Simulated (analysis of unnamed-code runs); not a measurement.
# Gap states of V_O–H in a monolayer of B₂S₂O₉

An O vacancy with one hydrogen atom (V_O–H) in a single layer of B₂S₂O₉, cut from the C2 crystal, in a cell of 78 atoms before the defect (PBEsol). Dots mark filled levels, one electron each.

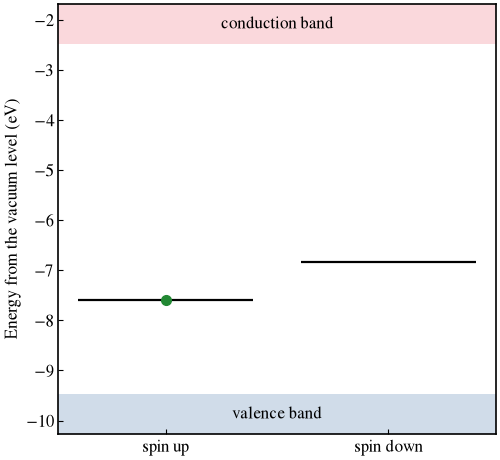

The host's gap runs from 9.47 to 2.49 eV below the vacuum, so it is 6.99 eV wide. PBEsol makes the gap too small as a rule. More than 0.15 eV from its edges the defect has one filled level, 1.88 eV (spin up) above the valence edge, and one empty one, 2.65 eV (spin down) above the valence edge. With a total moment of 1 μB the two spins have different levels. The neutral defect costs 4.30 eV if O and H are exchanged with the pure elements, which is one end of the range of conditions. Only a total moment of 1 μB was run, so a state with another moment may lie lower. Two more levels (two filled) lie closer to the band edges and are left out, since in such a cell they can't be told from the host's. The layer was cut from the bulk crystal; whether it can stand alone isn't tested. These are one-particle levels of the neutral defect at the zone centre; they show where charge could go, not at which Fermi level the charge changes.

Unless a measurement is named, the values are calculated.

Wall times in the study that this comes from, which may hold more runs than are used here (cutoff 420 eV), all on 4 threads of Arm Neoverse V2, shared host:

| run | level | formula | atoms | k-mesh | wall time |
| --- | --- | --- | --- | --- | --- |
| cell relaxation | PBEsol | B2S2O9 | 13 | 9×9×1 | 2.3 min |
| SCF | PBEsol | B2S2O9 | 78 | 2×1×1 | 17 s |
| relaxation of atoms | PBEsol | B2S2O9 | 78 | 2×1×1 | 96 s |
| SCF and bands | PBEsol | B2S2O9 | 13 | 4×3×1 | 34 s |
| relaxation of atoms | PBEsol, spin-polarised | B12HS12O53 | 78 | 2×1×1 | 9.5 min |
| SCF | PBEsol, spin-polarised | B12HS12O53 | 78 | 2×1×1 | 4.3 min |
